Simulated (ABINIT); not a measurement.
**Band-structure run of Zr2CN (part 1 of 3)**

System: Zr2CN (R-3m, 4 atoms in the cell).
Method: Kohn-Sham DFT of a periodic cell, r2SCAN, JTH PAW PBE v2.0, no spin polarisation (ABINIT 10.8.3).

The structure derives from a Materials Project entry.

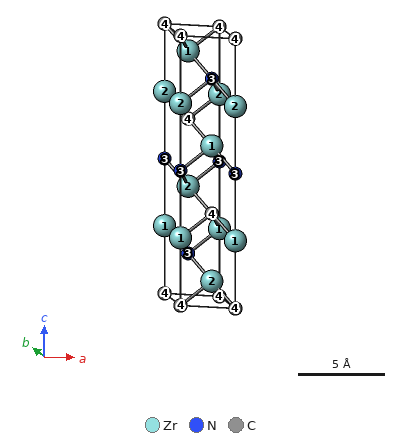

Fig. 1: The structure (ball-and-stick view of the cell 3 times as large as that of the calculation, set on its symmetry axes, seen slightly off an axis; atoms are numbered from 1 in the order of the input).

## Results in brief

- outcome: converged
- space group (tolerance 0.01 Å): R-3m (166)
- electrons treated: 33
- free energy: −2284.6961 eV
- Fermi energy of the self-consistent step: 13.240 eV
- gap on the k-point mesh: none (metallic)
- pressure: 1.12 GPa
- largest force (length of the vector): 0.014 eV/Å
- hardware: 4 threads of Intel Xeon (Granite Rapids), 32 GiB of memory available, shared host
- wall time: 5.2 min (CPU time 21 min)
- peak memory: 1.4 GiB

The cell holds an odd number of electrons but the run has no spin polarisation, so it comes out as a metal.

## Input file
```
# Datasets: ground state, then fixed potential
ndtset 2

# Pseudopotentials
pp_dirpath "./"
pseudos "Zr.GGA_PBE-JTH.xml, N.GGA_PBE-JTH.xml, C.GGA_PBE-JTH.xml"

# Structure
acell 3*1.0
rprim
     3.1085669679     1.7947319757    10.1527771414
    -3.1085669679     1.7947319757    10.1527771414
     0.0000000000    -3.5894639513    10.1527771414
ntypat 3
znucl 40 7 6
natom 4
typat 1 1 2 3
xred
     0.2509327400     0.2509327400     0.2509327400
     0.7490672600     0.7490672600     0.7490672600
     0.5000000000     0.5000000000     0.5000000000
     0.0000000000     0.0000000000     0.0000000000

# Plane-wave basis
ecut 31.0
pawecutdg 53.0

# Exchange and correlation
ixc -497498
usekden 1
pawxcdev 0

# Bands and occupations
occopt 3
tsmear 0.05 eV

# SCF cycle
nstep 100

# Output
iomode 3
prtwf 0
prteig 0
prtebands 0
enunit 1
prtden1 1
prtkden1 1

# Dataset 1
kptopt1 1
ngkpt1 9 9 9
nshiftk1 1
shiftk1 0.0 0.0 0.0
nband1 21
tolvrs1 1.0e-7

# Dataset 2: bands along G-L-B1
iscf2 -2
getden2 1
getkden2 1
nband2 27
nbdbuf2 4
tolwfr2 1.0e-11
kptopt2 -2
ndivsm2 5
prteig2 1
kptbounds2
     0.0000000000     0.0000000000     0.0000000000
     0.5000000000     0.0000000000     0.0000000000
     0.5000000000     0.1874990153    -0.1874990153
```

Launched with:
```bash
mpirun --bind-to none -np 4 abinit run.abi > log 2>&1
```

## What the program printed
```
.Version 10.8.3 of ABINIT
 DATASET    1 : space group R-3 m (#166); Bravais hR (rhombohedral)
================================================================================
 Values of the parameters that define the memory need for DATASET  1.
     intxc =       0    ionmov =       0      iscf =      17    lmnmax =      18
     lnmax =       6     mgfft =      54  mpssoang =       3    mqgrid =    3001
     natom =       4  nloc_mem =       2    nspden =       1   nspinor =       1
    nsppol =       1      nsym =      12    n1xccc =       1    ntypat =       3
    occopt =       3   xclevel =       2
       mpw =        2830          nfft =      157464          nkpt =          85
Pmy_natom=         1
 PAW method is used; the additional fine FFT grid is defined by:
   mgfftf=        72    nfftf =    373248
================================================================================
================================================================================

 DATASET    2 : space group R-3 m (#166); Bravais hR (rhombohedral)
================================================================================
 Values of the parameters that define the memory need for DATASET  2.
     intxc =       0    ionmov =       0      iscf =      -2    lmnmax =      18
     lnmax =       6     mgfft =      54  mpssoang =       3    mqgrid =    3001
     natom =       4  nloc_mem =       2    nspden =       1   nspinor =       1
    nsppol =       1      nsym =      12    n1xccc =       1    ntypat =       3
    occopt =       3   xclevel =       2
       mpw =        2819          nfft =      157464          nkpt =          14
Pmy_natom=         1
 PAW method is used; the additional fine FFT grid is defined by:
   mgfftf=        72    nfftf =    373248
================================================================================
================================================================================

--------------------------------------------------------------------------------
------------- Echo of variables that govern the present computation ------------
--------------------------------------------------------------------------------
 -outvars: echo values of preprocessed input variables --------
            acell      1.0000000000E+00  1.0000000000E+00  1.0000000000E+00 Bohr
              amu      9.12240000E+01  1.40067400E+01  1.20110000E+01
             ecut      3.10000000E+01 Hartree
           enunit           1
           getden1          0
           getden2          1
          getkden1          0
          getkden2          1
             iscf1         17
             iscf2         -2
                       outvar_i_n : Printing only first  50 k-points.
              ixc     -497498
           jdtset        1    2
                       outvar_i_n : Printing only first  50 k-points.
           kptopt1          1
           kptopt2         -2
         kptrlatt        9    0    0      0    9    0      0    0    9
          kptrlen1     5.59542054E+01
          kptrlen2     3.00000000E+01
            natom           4
            nband1         21
            nband2         27
           nbdbuf1          0
           nbdbuf2          4
           ndtset           2
           ndivsm1          0
           ndivsm2          5
            ngfft          54      54      54
          ngfftdg          72      72      72
             nkpt1         85
             nkpt2         14
            nstep         100
             nsym          12
           ntypat           3
                       prtocc : prtvol=0, do not print more k-points.
           occopt           3
        pawecutdg      5.30000000E+01 Hartree
         pawxcdev           0
        prtebands           0
           prteig1          0
           prteig2          1
          prtkden           1
            prtwf           0
            rprim      3.1085669679E+00  1.7947319757E+00  1.0152777141E+01
                      -3.1085669679E+00  1.7947319757E+00  1.0152777141E+01
                       0.0000000000E+00 -3.5894639513E+00  1.0152777141E+01
           shiftk1     0.00000000E+00  0.00000000E+00  0.00000000E+00
           shiftk2     5.00000000E-01  5.00000000E-01  5.00000000E-01
          spgroup         166
           tolvrs1     1.00000000E-07
           tolvrs2     0.00000000E+00
           tolwfr1     0.00000000E+00
           tolwfr2     1.00000000E-11
           tsmear      1.83746611E-03 Hartree
            typat      1  1  2  3
          usekden           1
           useylm           1
                       outvars : Printing only first  50 k-points.
           xangst      7.7499797914E-18  1.3278784762E-11  4.0444974832E+00
                       1.0975096486E-16  3.9638612287E-11  1.2073357378E+01
                       0.0000000000E+00  2.6458862716E-11  8.0589274304E+00
                       0.0000000000E+00  0.0000000000E+00  0.0000000000E+00
            xcart      1.4645339287E-17  2.5093266486E-11  7.6429925601E+00
                       2.0739926564E-16  7.4906121233E-11  2.2815338864E+01
                       0.0000000000E+00  5.0000004137E-11  1.5229165712E+01
                       0.0000000000E+00  0.0000000000E+00  0.0000000000E+00
             xred      2.5093274000E-01  2.5093274000E-01  2.5093274000E-01
                       7.4906726000E-01  7.4906726000E-01  7.4906726000E-01
                       5.0000000000E-01  5.0000000000E-01  5.0000000000E-01
                       0.0000000000E+00  0.0000000000E+00  0.0000000000E+00
            znucl       40.00000    7.00000    6.00000

================================================================================

 chkinp: Checking input parameters for consistency, jdtset=   1.

 chkinp: Checking input parameters for consistency, jdtset=   2.

================================================================================
== DATASET  1 ==================================================================

--- !DatasetInfo
iteration_state: {dtset: 1, }
dimensions: {natom: 4, nkpt: 85, mband: 21, nsppol: 1, nspinor: 1, nspden: 1, mpw: 2830, }
cutoff_energies: {ecut:  31.0, pawecutdg:  53.0, }
electrons: {nelect:   3.30000000E+01, charge:   0.00000000E+00, occopt:   3.00000000E+00, tsmear:   1.83746611E-03, }
meta: {optdriver: 0, ionmov: 0, optcell: 0, iscf: 17, paral_kgb: 0, }
...

 Real(R)+Recip(G) space primitive vectors, cartesian coordinates (Bohr,Bohr^-1):
 R(1)=  3.1085670  1.7947320 10.1527771  G(1)=  0.1608458  0.0928644  0.0328317
 R(2)= -3.1085670  1.7947320 10.1527771  G(2)= -0.1608458  0.0928644  0.0328317
 R(3)=  0.0000000 -3.5894640 10.1527771  G(3)=  0.0000000 -0.1857288  0.0328317
 Unit cell volume ucvol=  3.3985678E+02 bohr^3
 Angles (23,13,12)=  3.35565840E+01  3.35565840E+01  3.35565840E+01 degrees

 Coarse grid specifications (used for wave-functions):

 getcut: wavevector=  0.0000  0.0000  0.0000  ngfft=  54  54  54
         ecut(hartree)=     31.000   => boxcut(ratio)=   2.00227

 Fine grid specifications (used for densities):

 getcut: wavevector=  0.0000  0.0000  0.0000  ngfft=  72  72  72
         ecut(hartree)=     53.000   => boxcut(ratio)=   2.04018

--- Pseudopotential description ------------------------------------------------
- pspini: atom type   1  psp file is ./Zr.GGA_PBE-JTH.xml
 Pseudopotential format is: paw10
 basis_size (lnmax)=  6 (lmn_size= 18), orbitals=   0   0   1   1   2   2
 Spheres core radius: rc_sph= 2.22030268
 Shapefunction is BESSEL type: shapef(r,l)=aa(1,l)*jl(q(1,l)*r)+aa(2,l)*jl(q(2,l)*r)
 Radius for shape functions =  2.22030268
 Compensation charge density is not taken into account in XC energy/potential

- pspini: atom type   2  psp file is ./N.GGA_PBE-JTH.xml
 Pseudopotential format is: paw10
 basis_size (lnmax)=  4 (lmn_size=  8), orbitals=   0   0   1   1
 Spheres core radius: rc_sph= 1.20497474
 Shapefunction is SIN type: shapef(r)=[sin(pi*r/rshp)/(pi*r/rshp)]**2
 Radius for shape functions =  1.00243812
 Compensation charge density is not taken into account in XC energy/potential

- pspini: atom type   3  psp file is ./C.GGA_PBE-JTH.xml
 Pseudopotential format is: paw10
 basis_size (lnmax)=  4 (lmn_size=  8), orbitals=   0   0   1   1
 Spheres core radius: rc_sph= 1.50736703
 Shapefunction is SIN type: shapef(r)=[sin(pi*r/rshp)/(pi*r/rshp)]**2
 Radius for shape functions =  1.30052589
 Compensation charge density is not taken into account in XC energy/potential

   1.27599084E+03                                ecore*ucvol(ha*bohr**3)
--------------------------------------------------------------------------------

================================================================================

--- !BeginCycle
iteration_state: {dtset: 1, }
solver: {iscf: 17, nstep: 100, nline: 4, wfoptalg: 10, }
tolerances: {tolvrs: 1.00E-07, }
...

     iter   Etot(hartree)      deltaE(h)  residm     nres2
 ETOT  1  -84.336741182437    -8.434E+01 5.227E-01 2.263E+02
 ETOT  2  -83.970424895640     3.663E-01 5.206E-02 5.773E+01
 ETOT  3  -83.959831652509     1.059E-02 8.722E-03 4.651E+00
 ETOT  4  -83.961260858055    -1.429E-03 3.975E-03 6.662E-01
 ETOT  5  -83.961015532222     2.453E-04 2.322E-03 1.509E-02
 ETOT  6  -83.961037713460    -2.218E-05 2.550E-03 1.323E-02
 ETOT  7  -83.961032011536     5.702E-06 2.255E-03 1.784E-03
 ETOT  8  -83.961032004933     6.603E-09 1.059E-03 5.665E-04
 ETOT  9  -83.961031691138     3.138E-07 9.382E-04 5.823E-05
 ETOT 10  -83.961031677823     1.332E-08 6.822E-04 3.988E-07
 ETOT 11  -83.961031678279    -4.561E-10 5.647E-04 5.066E-07
 ETOT 12  -83.961031678115     1.641E-10 6.579E-04 1.384E-08

 At SCF step   12       nres2   =  1.38E-08 < tolvrs=  1.00E-07 =>converged.

Result for kinetic energy density :

--------------------------------------------------------------------------------
 Total kinetic energy density [Ha/Bohr^3]
)     Maximum=    2.6371E+00  at reduced coord.    0.5000    0.5000    0.5000
)     Minimum=    5.8791E-03  at reduced coord.    0.1250    0.1250    0.1250
   Integrated=    3.3493E+01
--------------------------------------------------------------------------------

 Cartesian components of stress tensor (hartree/bohr^3)
  sigma(1 1)= -3.26801667E-05  sigma(3 2)= -3.61635987E-14
  sigma(2 2)= -3.26801662E-05  sigma(3 1)=  0.00000000E+00
  sigma(3 3)= -4.88084608E-05  sigma(2 1)=  0.00000000E+00

--- !ResultsGS
iteration_state: {dtset: 1, }
comment   : Summary of ground state results
lattice_vectors:
- [  3.1085670,   1.7947320,  10.1527771, ]
- [ -3.1085670,   1.7947320,  10.1527771, ]
- [  0.0000000,  -3.5894640,  10.1527771, ]
lattice_lengths: [  10.76862,   10.76862,   10.76862, ]
lattice_angles: [ 33.557,  33.557,  33.557, ] # degrees, (23, 13, 12)
lattice_volume:   3.3985678E+02
convergence: {deltae:  1.641E-10, res2:  1.384E-08, residm:  6.579E-04, diffor: null, }
etotal    :  -8.39610317E+01
entropy   :   0.00000000E+00
fermie    :   4.86549898E-01
cartesian_stress_tensor: # hartree/bohr^3
- [ -3.26801667E-05,   0.00000000E+00,   0.00000000E+00, ]
- [  0.00000000E+00,  -3.26801662E-05,  -3.61635987E-14, ]
- [  0.00000000E+00,  -3.61635987E-14,  -4.88084608E-05, ]
pressure_GPa:   1.1197E+00
xred      :
- [  2.5093E-01,   2.5093E-01,   2.5093E-01, Zr]
- [  7.4907E-01,   7.4907E-01,   7.4907E-01, Zr]
- [  5.0000E-01,   5.0000E-01,   5.0000E-01,  N]
- [  0.0000E+00,   0.0000E+00,   0.0000E+00,  C]
cartesian_forces: # hartree/bohr
- [ -6.84391610E-20,   2.65229595E-20,   2.69153401E-04, ]
- [  6.84391610E-20,  -6.67964632E-20,  -2.69153401E-04, ]
- [ -0.00000000E+00,   2.01367518E-20,  -1.35525272E-20, ]
- [ -0.00000000E+00,   2.01367518E-20,  -1.35525272E-20, ]
force_length_stats: {min:   2.42726135E-20, max:   2.69153401E-04, mean:   1.34576701E-04, }
...

 Integrated electronic density in atomic spheres:
 ------------------------------------------------
 Atom  Sphere_radius  Integrated_density
    1        2.22030          9.02208038
    2        2.22030          9.02208038
    3        1.20497          2.52893525
    4        1.50737          2.43553458

================================================================================

 ----iterations are completed or convergence reached----

 Mean square residual over all n,k,spin=   13.958E-07; max=  65.792E-05
 reduced coordinates (array xred) for    4 atoms
       0.250932740000      0.250932740000      0.250932740000
       0.749067260000      0.749067260000      0.749067260000
       0.500000000000      0.500000000000      0.500000000000
       0.000000000000      0.000000000000      0.000000000000
 rms dE/dt=  1.9323E-03; max dE/dt=  2.7327E-03; dE/dt below (all hartree)
    1      -0.002732654499     -0.002732654499     -0.002732654499
    2       0.002732654499      0.002732654499      0.002732654499
    3       0.000000000000      0.000000000000      0.000000000000
    4       0.000000000000      0.000000000000      0.000000000000

 cartesian coordinates (angstrom) at end:
    1      0.00000000000000     0.00000000001328     4.04449748316364
    2      0.00000000000000     0.00000000003964    12.07335737771917
    3      0.00000000000000     0.00000000002646     8.05892743044141
    4      0.00000000000000     0.00000000000000     0.00000000000000

 cartesian forces (hartree/bohr) at end:
    1     -0.00000000000000     0.00000000000000     0.00026915340115
    2      0.00000000000000    -0.00000000000000    -0.00026915340115
    3     -0.00000000000000     0.00000000000000    -0.00000000000000
    4     -0.00000000000000     0.00000000000000    -0.00000000000000
 frms,max,avg= 1.0988142E-04 2.6915340E-04   0.000E+00  0.000E+00  0.000E+00 h/b

 cartesian forces (eV/Angstrom) at end:
    1     -0.00000000000000     0.00000000000000     0.01384042436485
    2      0.00000000000000    -0.00000000000000    -0.01384042436485
    3     -0.00000000000000     0.00000000000000    -0.00000000000000
    4     -0.00000000000000     0.00000000000000    -0.00000000000000
 frms,max,avg= 5.6503296E-03 1.3840424E-02   0.000E+00  0.000E+00  0.000E+00 e/A
 length scales=  1.000000000000  1.000000000000  1.000000000000 bohr
              =  0.529177210544  0.529177210544  0.529177210544 angstroms
 Fermi (or HOMO) energy (eV) =  13.23970   Average Vxc (eV)= -13.12989
 Eigenvalues (   eV  ) for nkpt=  85  k points:
 kpt#   1, nband= 21, wtk=  0.00137, kpt=  0.0000  0.0000  0.0000 (reduced coord)
 -37.71873  -37.59775  -15.67255  -14.75318  -14.75318  -14.67252  -14.67025  -14.67025
  -2.84621    2.17713    6.27860    8.31235    8.31235   11.91402   12.13300   12.13300
  13.46763   13.46763   13.47143   15.28466   15.28466
 prteigrs : prtvol=0 or 1, do not print more k-points.

--- !EnergyTerms
iteration_state     : {dtset: 1, }
comment             : Components of total free energy in Hartree
kinetic             :  3.34925064427424E+01
hartree             :  1.43223218635693E+01
xc                  : -1.80096828438547E+01
Ewald energy        : -9.91228115959973E+01
psp_core            :  3.75449581242733E+00
local_psp           : -6.87950581041633E+01
PAW spherical_terms :  5.03975598493906E+01
internal            : -8.39606685758856E+01
'-kT*entropy'       : -3.71523350372431E-04
total_energy        : -8.39610400992360E+01
total_energy_eV     : -2.28469629175461E+03
...

--- !EnergyTermsDC
iteration_state     : {dtset: 1, }
comment             : '"Double-counting" decomposition of free energy'
band_energy         : -7.73219003864332E+00
Ewald energy        : -9.91228115959973E+01
psp_core            :  3.75449581242733E+00
xc_dc               : -1.03880995529305E+01
PAW spherical_terms :  2.95279452203795E+01
internal            : -8.39606601547642E+01
'-kT*entropy'       : -3.71523350372431E-04
total_energy_dc     : -8.39610316781146E+01
total_energy_dc_eV  : -2.28469606260422E+03
...

--- !EnergyTermsWithPAWCore
iteration_state     : {dtset: 1, }
comment             : 'Components of total free energy, including PAW core contributions'
Total energy        : -7.29157139834932E+03
Total energy DC     : -7.29157138992820E+03
Total energy (eV)   : -1.98413765660631E+05
Total energy DC (eV): -1.98413765431481E+05
...

 Cartesian components of stress tensor (hartree/bohr^3)
  sigma(1 1)= -3.26801667E-05  sigma(3 2)= -3.61635987E-14
  sigma(2 2)= -3.26801662E-05  sigma(3 1)=  0.00000000E+00
  sigma(3 3)= -4.88084608E-05  sigma(2 1)=  0.00000000E+00

-Cartesian components of stress tensor (GPa)         [Pressure=  1.1197E+00 GPa]
- sigma(1 1)= -9.61483700E-01  sigma(3 2)= -1.06396981E-09
- sigma(2 2)= -9.61483684E-01  sigma(3 1)=  0.00000000E+00
- sigma(3 3)= -1.43599450E+00  sigma(2 1)=  0.00000000E+00
```
